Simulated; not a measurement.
# CH₄Si (singlet): correlated methods under varied settings at a displaced geometry (v1)

Aim: run CH₄Si (singlet) at one geometry under a spread of methods and options, and see what each costs and gives.

Method: the settings change from run to run; program: unnamed code, Gaussian basis.

19 further runs of the same task are left out: 7 that didn't finish, 12 set aside as unsound or not needed.

## 1. The system

The geometry is a PBE0/def2-TZVP stationary point (not a proven minimum) with its atoms shifted at random (size 0.040 Å).

6 atoms, charge 0, spin multiplicity 1.

Atoms are counted from 1 here; the program's logs count them from 0.

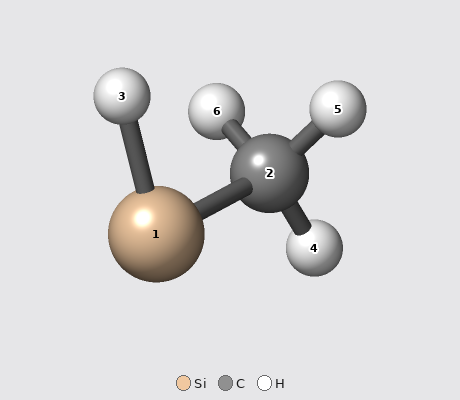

The structure; silicon light orange, carbon grey, hydrogen white; atoms are numbered from 1 in the order of the file.

## 2. HF/6-31G*

Input file in.yaml:

```yaml
crystal:
  periodic: [false, false, false]
  atoms:
    - {symbol: Si, position_ang: [0.003444, -0.074558, 0.672938]}
    - {symbol: C, position_ang: [0.002611, 0.026994, -1.227262]}
    - {symbol: H, position_ang: [0.050575, 1.485323, 0.826690]}
    - {symbol: H, position_ang: [-0.052202, -0.945388, -1.740798]}
    - {symbol: H, position_ang: [0.778970, 0.614459, -1.624921]}
    - {symbol: H, position_ang: [-0.904433, 0.601440, -1.587737]}
basis:
  gaussian: {orbitals: "6-31G*"}
magnetization: {spin_polarized: true, initial_magnetization: 0}
hamiltonian: {xc: hf}
output: {forces: true, orbitals: {seedname: orbitals}}
```

Launch:

```sh
> dft run in.yaml --threads 1 --pin off --events-out ev --progress --plain --max-ram 2393MiB
```

The log of the run:

```text
Functional definition: HF
  name "HF"
  cite "Fock, Z. Phys. 61, 126 (1930) doi:10.1007/BF01340294"
  parent pbe
  exchange = exact_x
  correlation = 0
435 factors; integrals over basis functions are off by at most 1.3e-3 eV
mean field evaluation 1: about -8952.4918 eV, gradient 1.4e1 eV
mean field evaluation 2: about -8952.5145 eV, gradient 1.4e1 eV
mean field evaluation 4: about -8953.6755 eV, gradient 1.4e0 eV
mean field evaluation 8: about -8953.6948 eV, gradient 7.0e-4 eV
mean field evaluation 16: about -8953.7426 eV, gradient 2.3e-1 eV
mean field evaluation 32: about -8946.7092 eV, gradient 9.7e0 eV
mean field -8953.74831223 eV, -329.0441814059 hartree, gradient 2.5e-5 eV, S^2 0.301084; 2 other end points of the search recorded, 0 dependent functions left out
the calculation of the forces begins
reference -8953.74831223 eV, -329.0441814059 hartree; 12, 12 occupied and 30, 30 virtual orbitals, 435 factors
Total energy: -8953.74831223 eV, -329.0441814059 hartree
Atom 0 at     0.003444    -0.074558     0.672938 Å, force     0.026168     1.262857    -0.135523 eV/Å
Atom 1 at     0.002611     0.026994    -1.227262 Å, force    -2.440940    -0.602497    -0.721478 eV/Å
Atom 2 at     0.050575     1.485323     0.826690 Å, force    -0.005907    -0.918371     0.256495 eV/Å
Atom 3 at    -0.052202    -0.945388    -1.740798 Å, force     0.281764     0.478403     0.258072 eV/Å
Atom 4 at     0.778970     0.614459    -1.624921 Å, force     1.413979     0.493738    -0.367200 eV/Å
Atom 5 at    -0.904433     0.601440    -1.587737 Å, force     0.724935    -0.714130     0.709635 eV/Å
Dipole moment:     0.003393     0.009907    -0.177478 e Å
```

Wall time 0.69 s (1 thread of Arm Neoverse V1, shared host).

From the report: ⟨S²⟩ of the determinant 0.301 (pure singlet: 0.00).

## 3. BCCD on UHF/6-31G

Edit in.yaml of step 2 so:

```diff
@@ -10,5 +10,5 @@
 basis:
-  gaussian: {orbitals: "6-31G*"}
+  gaussian: {orbitals: 6-31G}
 magnetization: {spin_polarized: true, initial_magnetization: 0}
-hamiltonian: {xc: hf}
-output: {forces: true, orbitals: {seedname: orbitals}}
+correlation: {method: bccd, electrons: outside_noble_gas, diis_vectors: 1}
+output: {forces: true}
```

Same command.

The log of the run (excerpt; [...] marks lines left out):

```text
Functional definition: HF
  name "HF"
  cite "Fock, Z. Phys. 61, 126 (1930) doi:10.1007/BF01340294"
  parent pbe
[...]
395 factors; integrals over basis functions are off by at most 2.2e-4 eV
[...]
mean field -8952.63380398 eV, -329.0032239833 hartree, gradient 2.2e-6 eV, S^2 0.203332; 5 other end points of the search recorded, 0 dependent functions left out
determinant -8952.63380398 eV, -329.0032239833 hartree, with singles and doubles -8957.11404277 eV, -329.1678697217 hartree
determinant -8951.03034856 eV, -328.9442980833 hartree, with singles and doubles -8955.68394571 eV, -329.1153146243 hartree
6 core orbitals not correlated: weight in the atoms' cores, before any rotation towards them, 1.000 or more for the frozen orbitals, at most 0.000 for the correlated occupied ones
reference -8952.63380398 eV, -329.0032239833 hartree; 6, 6 occupied and 18, 18 virtual orbitals, 395 factors
second order -3.61084368 eV of doubles, -0.00000000 eV of singles
cycle   1  -4.50814945 eV  change   -2.8e-2 eV  update   1.7e-2
[...]
cycle  35  -4.49046521 eV  change    2.0e-8 eV  update   3.2e-7
[...]
Total energy: -8957.12426919 eV, -329.1682455359 hartree
Atom 0 at     0.003444    -0.074558     0.672938 Å, force    -0.018374    -0.070506     0.886884 eV/Å
Atom 1 at     0.002611     0.026994    -1.227262 Å, force    -2.287647    -0.584628    -0.904885 eV/Å
Atom 2 at     0.050575     1.485323     0.826690 Å, force     0.030660     0.135720     0.147851 eV/Å
Atom 3 at    -0.052202    -0.945388    -1.740798 Å, force     0.232893    -0.019385     0.074440 eV/Å
Atom 4 at     0.778970     0.614459    -1.624921 Å, force     1.794487     0.889844    -0.643681 eV/Å
Atom 5 at    -0.904433     0.601440    -1.587737 Å, force     0.247981    -0.351046     0.439390 eV/Å
Dipole moment:     0.002742     0.072502    -0.233432 e Å
```

Wall time 2.5 s (1 thread of Arm Neoverse V1, shared host).

From the report: ⟨S²⟩ of the determinant 0.203 (pure singlet: 0.00); correlation -4.4905 eV; largest double amplitude 0.10.

## 4. CCSD(T) on RHF/6-31G*

Edit in.yaml of step 3 so:

```diff
@@ -10,5 +10,7 @@
 basis:
-  gaussian: {orbitals: 6-31G}
-magnetization: {spin_polarized: true, initial_magnetization: 0}
-correlation: {method: bccd, electrons: outside_noble_gas, diis_vectors: 1}
+  gaussian: {orbitals: "6-31G*", point_charges: [{charge: -1.00, position_ang: [4.048, -0.324, -0.036]}]}
+magnetization: {spin_polarized: false}
+hamiltonian: {pseudopotentials: {relativity: none}}
+correlation: {method: ccsd_t, electrons: outside_noble_gas}
+accuracy: high
 output: {forces: true}
```

The command is unchanged.

The log of the run (excerpt; [...] marks lines left out):

```text
Functional definition: HF
  name "HF"
  cite "Fock, Z. Phys. 61, 126 (1930) doi:10.1007/BF01340294"
  parent pbe
[...]
917 factors; integrals over basis functions are off by at most 3.4e-9 eV
[...]
mean field -8954.01922787 eV, -329.0541373719 hartree, gradient 2.0e-8 eV, S^2 0.000000; 0 other end points of the search recorded, 0 dependent functions left out; unrestricted orbitals would lower it
6 core orbitals not correlated: weight in the atoms' cores, before any rotation towards them, 1.000 or more for the frozen orbitals, at most 0.000 for the correlated occupied ones
reference -8954.01922787 eV, -329.0541373719 hartree; 6, 6 occupied and 30, 30 virtual orbitals, 917 factors
second order -5.44674828 eV of doubles, -0.00000000 eV of singles
cycle   1  -6.08300685 eV  change   -6.4e-1 eV  update   7.3e-2
[...]
cycle  24  -6.41716699 eV  change  -3.4e-10 eV  update   1.4e-9
perturbative correction -0.16414189 eV, -0.0060321030 hartree
[...]
Total energy: -8960.60053674 eV, -329.2959960121 hartree
Atom 0 at     0.003444    -0.074558     0.672938 Å, force     0.167618     0.523437    -0.025520 eV/Å
Atom 1 at     0.002611     0.026994    -1.227262 Å, force    -2.242914    -0.492738    -0.270230 eV/Å
Atom 2 at     0.050575     1.485323     0.826690 Å, force     0.026913    -0.400798     0.088899 eV/Å
Atom 3 at    -0.052202    -0.945388    -1.740798 Å, force     0.264582     0.081087     0.113811 eV/Å
Atom 4 at     0.778970     0.614459    -1.624921 Å, force     1.718608     0.668812    -0.472281 eV/Å
Atom 5 at    -0.904433     0.601440    -1.587737 Å, force     0.283170    -0.414781     0.550343 eV/Å
Dipole moment:     0.236890     0.030135    -0.213917 e Å
```

Run time: 3.4 s. Hardware: 1 thread of Arm Neoverse V1, shared host.

From the report: correlation -6.5813 eV; T1 0.013; largest double amplitude 0.10.

## 5. CCSD(T) on RHF/cc-pVDZ

Edit in.yaml of step 4 so:

```diff
@@ -10,5 +10,4 @@
 basis:
-  gaussian: {orbitals: "6-31G*", point_charges: [{charge: -1.00, position_ang: [4.048, -0.324, -0.036]}]}
+  gaussian: {orbitals: cc-pVDZ, point_charges: [{charge: -1.00, position_ang: [4.877, 0.283, -0.345]}]}
 magnetization: {spin_polarized: false}
-hamiltonian: {pseudopotentials: {relativity: none}}
 correlation: {method: ccsd_t, electrons: outside_noble_gas}
```

The command is unchanged.

The log of the run (excerpt; [...] marks lines left out):

```text
Functional definition: HF
  name "HF"
  cite "Fock, Z. Phys. 61, 126 (1930) doi:10.1007/BF01340294"
  parent pbe
[...]
1205 factors; integrals over basis functions are off by at most 3.7e-9 eV
[...]
mean field -8954.42251716 eV, -329.0689579799 hartree, gradient 8.2e-8 eV, S^2 0.000000; 0 other end points of the search recorded, 0 dependent functions left out; unrestricted orbitals would lower it
6 core orbitals not correlated: weight in the atoms' cores, before any rotation towards them, 1.000 or more for the frozen orbitals, at most 0.000 for the correlated occupied ones
reference -8954.42251716 eV, -329.0689579799 hartree; 6, 6 occupied and 40, 40 virtual orbitals, 1205 factors
second order -6.32125907 eV of doubles, -0.00000000 eV of singles
cycle   1  -7.06485271 eV  change   -7.4e-1 eV  update   7.2e-2
[...]
cycle  24  -7.39757613 eV  change  -2.3e-10 eV  update  9.2e-10
perturbative correction -0.19610422 eV, -0.0072066971 hartree
[...]
Total energy: -8962.01619751 eV, -329.3480205857 hartree
Atom 0 at     0.003444    -0.074558     0.672938 Å, force     0.084081     0.602292     0.201723 eV/Å
Atom 1 at     0.002611     0.026994    -1.227262 Å, force    -2.304609    -0.659389    -0.121054 eV/Å
Atom 2 at     0.050575     1.485323     0.826690 Å, force    -0.012796    -0.430167     0.101088 eV/Å
Atom 3 at    -0.052202    -0.945388    -1.740798 Å, force     0.215417    -0.195180    -0.037660 eV/Å
Atom 4 at     0.778970     0.614459    -1.624921 Å, force     1.972003     0.977432    -0.635355 eV/Å
Atom 5 at    -0.904433     0.601440    -1.587737 Å, force     0.147287    -0.288673     0.486429 eV/Å
Dipole moment:     0.170569     0.027704    -0.205096 e Å
```

Run time: 7 s. Hardware: 1 thread of Arm Neoverse V1, shared host.

From the report: correlation -7.5937 eV; T1 0.012; largest double amplitude 0.10.

## 6. BCCD on UHF/def2-mTZVP

Edit in.yaml of step 5 so:

```diff
@@ -10,6 +10,6 @@
 basis:
-  gaussian: {orbitals: cc-pVDZ, point_charges: [{charge: -1.00, position_ang: [4.877, 0.283, -0.345]}]}
-magnetization: {spin_polarized: false}
-correlation: {method: ccsd_t, electrons: outside_noble_gas}
+  gaussian: {orbitals: def2-mTZVP}
+magnetization: {spin_polarized: true, initial_magnetization: 0}
+hamiltonian: {pseudopotentials: {relativity: scalar}}
+correlation: {method: bccd, electrons: outside_noble_gas}
 accuracy: high
-output: {forces: true}
```

The command is unchanged.

The log of the run (excerpt; [...] marks lines left out):

```text
Functional definition: HF
  name "HF"
  cite "Fock, Z. Phys. 61, 126 (1930) doi:10.1007/BF01340294"
  parent pbe
[...]
1064 factors; integrals over basis functions are off by at most 3.9e-9 eV
[...]
mean field -8969.67343547 eV, -329.6294188906 hartree, gradient 1.1e-8 eV, S^2 0.285902; 5 other end points of the search recorded, 0 dependent functions left out
determinant -8969.67343547 eV, -329.6294188906 hartree, with singles and doubles -8976.21593201 eV, -329.8698512036 hartree
determinant -8967.97777882 eV, -329.5671046578 hartree, with singles and doubles -8974.49951285 eV, -329.8067739632 hartree
6 core orbitals not correlated: weight in the atoms' cores, before any rotation towards them, 1.000 or more for the frozen orbitals, at most 0.000 for the correlated occupied ones
reference -8969.67343547 eV, -329.6294188906 hartree; 6, 6 occupied and 41, 41 virtual orbitals, 1064 factors
second order -5.49173731 eV of doubles, -0.00000000 eV of singles
cycle   1  -6.57094274 eV  change   -1.8e-1 eV  update   3.5e-2
[...]
cycle  28  -6.55237567 eV  change   8.4e-12 eV  update  3.6e-10
Total energy: -8976.22581114 eV, -329.8702142549 hartree
Relativity: scalar
```

Wall time 10 s (1 thread of Arm Neoverse V1, shared host); peak memory 0.31 GiB.

From the report: ⟨S²⟩ of the determinant 0.286 (pure singlet: 0.00); correlation -6.5524 eV; largest double amplitude 0.10.

## 7. CCSD on RHF/cc-pVDZ

Edit in.yaml of step 6 so:

```diff
@@ -10,6 +10,6 @@
 basis:
-  gaussian: {orbitals: def2-mTZVP}
-magnetization: {spin_polarized: true, initial_magnetization: 0}
+  gaussian: {orbitals: cc-pVDZ}
+magnetization: {spin_polarized: false}
 hamiltonian: {pseudopotentials: {relativity: scalar}}
-correlation: {method: bccd, electrons: outside_noble_gas}
-accuracy: high
+correlation: {method: ccsd, electrons: all}
+scf: {omitted_lower_state_checks: [cluster_reference]}
```

Launched as before.

The log of the run (excerpt; [...] marks lines left out):

```text
Functional definition: HF
  name "HF"
  cite "Fock, Z. Phys. 61, 126 (1930) doi:10.1007/BF01340294"
  parent pbe
[...]
488 factors; integrals over basis functions are off by at most 1.1e-3 eV
[...]
mean field -8969.39089363 eV, -329.6190356693 hartree, gradient 8.8e-7 eV, S^2 0.000000; 0 other end points of the search recorded, 0 dependent functions left out; unrestricted orbitals would lower it
reference -8969.39089363 eV, -329.6190356693 hartree; 12, 12 occupied and 40, 40 virtual orbitals, 488 factors
second order -6.58929370 eV of doubles, -0.00000000 eV of singles
cycle   1  -7.31843115 eV  change   -7.3e-1 eV  update   7.2e-2
[...]
cycle   9  -7.65252509 eV  change    4.8e-6 eV  update   1.8e-5
Total energy: -8977.04341871 eV, -329.9002607791 hartree
Relativity: scalar
Checks for a lower state left out: cluster_reference
```

Wall time 1.3 s (1 thread of Arm Neoverse V1, shared host).

From the report: correlation -7.6525 eV; T1 0.008; largest double amplitude 0.10.

## 8. CCSD(T) on RHF/6-31G

Edit in.yaml of step 7 so:

```diff
@@ -10,6 +10,5 @@
 basis:
-  gaussian: {orbitals: cc-pVDZ}
+  gaussian: {orbitals: 6-31G, point_charges: [{charge: 1.00, position_ang: [3.944, 0.430, 0.275]}]}
 magnetization: {spin_polarized: false}
-hamiltonian: {pseudopotentials: {relativity: scalar}}
-correlation: {method: ccsd, electrons: all}
-scf: {omitted_lower_state_checks: [cluster_reference]}
+correlation: {method: ccsd_t, electrons: outside_noble_gas, diis_vectors: 2}
+accuracy: high
```

Same command.

The log of the run (excerpt; [...] marks lines left out):

```text
Functional definition: HF
  name "HF"
  cite "Fock, Z. Phys. 61, 126 (1930) doi:10.1007/BF01340294"
  parent pbe
[...]
742 factors; integrals over basis functions are off by at most 3.6e-9 eV
[...]
mean field -8952.47443981 eV, -328.9973674579 hartree, gradient 2.8e-8 eV, S^2 0.000000; 0 other end points of the search recorded, 0 dependent functions left out; unrestricted orbitals would lower it
6 core orbitals not correlated: weight in the atoms' cores, before any rotation towards them, 1.000 or more for the frozen orbitals, at most 0.000 for the correlated occupied ones
reference -8952.47443981 eV, -328.9973674579 hartree; 6, 6 occupied and 18, 18 virtual orbitals, 742 factors
second order -3.70707378 eV of doubles, -0.00000000 eV of singles
cycle   1  -4.23821786 eV  change   -5.3e-1 eV  update   6.9e-2
[...]
cycle  31  -4.54427229 eV  change   4.0e-10 eV  update  7.0e-10
perturbative correction -0.08813231 eV, -0.0032388028 hartree
Total energy: -8957.10684442 eV, -329.1676051873 hartree
```

Wall time 0.66 s (1 thread of Arm Neoverse V1, shared host).

From the report: correlation -4.6324 eV; T1 0.011; largest double amplitude 0.11.

## 9. CISD/cc-pVDZ

Edit in.yaml of step 8 so:

```diff
@@ -10,5 +10,3 @@
 basis:
-  gaussian: {orbitals: 6-31G, point_charges: [{charge: 1.00, position_ang: [3.944, 0.430, 0.275]}]}
-magnetization: {spin_polarized: false}
-correlation: {method: ccsd_t, electrons: outside_noble_gas, diis_vectors: 2}
-accuracy: high
+  gaussian: {orbitals: cc-pVDZ}
+correlation: {active_space: {ras: {orbitals: [12, 0, 40], electrons: 24, max_holes: 2, max_particles: 2}, fixed_orbitals: true}}
```

The command is unchanged.

The log of the run:

```text
Functional definition: HF
  name "HF"
  cite "Fock, Z. Phys. 61, 126 (1930) doi:10.1007/BF01340294"
  parent pbe
  exchange = exact_x
  correlation = 0
488 factors; integrals over basis functions are off by at most 1.1e-3 eV
mean field evaluation 1: about -8952.8295 eV, gradient 2.1e1 eV
mean field evaluation 2: about -8952.8312 eV, gradient 2.1e1 eV
mean field evaluation 4: about -8954.2172 eV, gradient 2.0e0 eV
mean field evaluation 8: about -8954.2402 eV, gradient 6.3e-4 eV
mean field -8954.24015193 eV, -329.0622561816 hartree, gradient 8.8e-7 eV, S^2 0.000000; 0 other end points of the search recorded, 0 dependent functions left out
reference -8954.24015193 eV, -329.0622561816 hartree; 12, 12 occupied and 40, 40 virtual orbitals, 488 factors
state -8961.19299518 eV, -329.3177684580 hartree
Total energy: -8961.19299518 eV, -329.3177684580 hartree
```

It took 18 s on 1 thread of Arm Neoverse V1, shared host; peak memory 0.25 GiB.

From the report: 334,321 determinants.

## 10. CCSDT(Q) on RHF/STO-3G

Edit in.yaml of step 9 so:

```diff
@@ -10,3 +10,6 @@
 basis:
-  gaussian: {orbitals: cc-pVDZ}
-correlation: {active_space: {ras: {orbitals: [12, 0, 40], electrons: 24, max_holes: 2, max_particles: 2}, fixed_orbitals: true}}
+  gaussian: {orbitals: STO-3G}
+magnetization: {spin_polarized: false}
+correlation: {method: ccsdt_q, electrons: outside_noble_gas}
+scf: {omitted_lower_state_checks: [cluster_reference]}
+output: {forces: true}
```

Same command.

The log of the run (excerpt; [...] marks lines left out):

```text
Functional definition: HF
  name "HF"
  cite "Fock, Z. Phys. 61, 126 (1930) doi:10.1007/BF01340294"
  parent pbe
[...]
300 factors; integrals over basis functions are off by at most 3.8e-8 eV
[...]
mean field -8850.69180896 eV, -325.2569247650 hartree, gradient 6.6e-7 eV, S^2 0.000000; 0 other end points of the search recorded, 0 dependent functions left out; unrestricted orbitals would lower it
6 core orbitals not correlated: weight in the atoms' cores, before any rotation towards them, 1.000 or more for the frozen orbitals, at most 0.000 for the correlated occupied ones
reference -8850.69180896 eV, -325.2569247650 hartree; 6, 6 occupied and 6, 6 virtual orbitals, 300 factors
second order -2.32354482 eV of doubles, -0.00000000 eV of singles
cycle   1  -2.91218421 eV  change   -5.9e-1 eV  update   6.7e-2
[...]
cycle  12  -3.28346357 eV  change   -3.5e-7 eV  update   5.1e-7
perturbative correction -0.00315209 eV, -0.0001158371 hartree
[...]
Total energy: -8853.97842462 eV, -325.3777056627 hartree
Atom 0 at     0.003444    -0.074558     0.672938 Å, force     0.053905     1.345026     0.416840 eV/Å
Atom 1 at     0.002611     0.026994    -1.227262 Å, force    -2.987524    -0.238766     0.312746 eV/Å
Atom 2 at     0.050575     1.485323     0.826690 Å, force    -0.023931    -1.386391    -0.173898 eV/Å
Atom 3 at    -0.052202    -0.945388    -1.740798 Å, force     0.306494    -0.251156    -0.151233 eV/Å
Atom 4 at     0.778970     0.614459    -1.624921 Å, force     2.400061     1.039110    -0.900650 eV/Å
Atom 5 at    -0.904433     0.601440    -1.587737 Å, force     0.250996    -0.507823     0.496195 eV/Å
Dipole moment:    -0.001259    -0.046523     0.035434 e Å
Checks for a lower state left out: cluster_reference
```

It took 3.4 s on 1 thread of Arm Neoverse V1, shared host.

From the report: correlation -3.2866 eV; T1 0.007; largest double amplitude 0.11.

## 11. The runs in one table

```csv
level,correlated,functions,energy (eV),time
HF/6-31G*,,42,-8953.7483,0.69 s
BCCD on UHF/6-31G,outside noble gas,30,-8957.1243,2.5 s
CCSD(T) on RHF/6-31G* (beside a point charge),outside noble gas,42,-8960.6005,3.4 s
CCSD(T) on RHF/cc-pVDZ (beside a point charge),outside noble gas,52,-8962.0162,7 s
BCCD on UHF/def2-mTZVP (relativity set),outside noble gas,53,-8976.2258,10 s
CCSD on RHF/cc-pVDZ (relativity set),all,52,-8977.0434,1.3 s
CCSD(T) on RHF/6-31G (beside a point charge),outside noble gas,30,-8957.1068,0.66 s
CISD/cc-pVDZ,all,52,-8961.1930,18 s
CCSDT(Q) on RHF/STO-3G,outside noble gas,18,-8853.9784,3.4 s
```

## 12. Results

```
quantity                                                 value
    runs                                                     9
quickest  CCSD(T) on RHF/6-31G (beside a point charge), 0.66 s
 slowest                                    CISD/cc-pVDZ, 18 s
```

**Reading.** Total energies in different bases, with other cores or another treatment of relativity can't be set against each other. CISD/cc-pVDZ took 27 times as long as CCSD(T) on RHF/6-31G (beside a point charge); the jobs differ in more than the method.
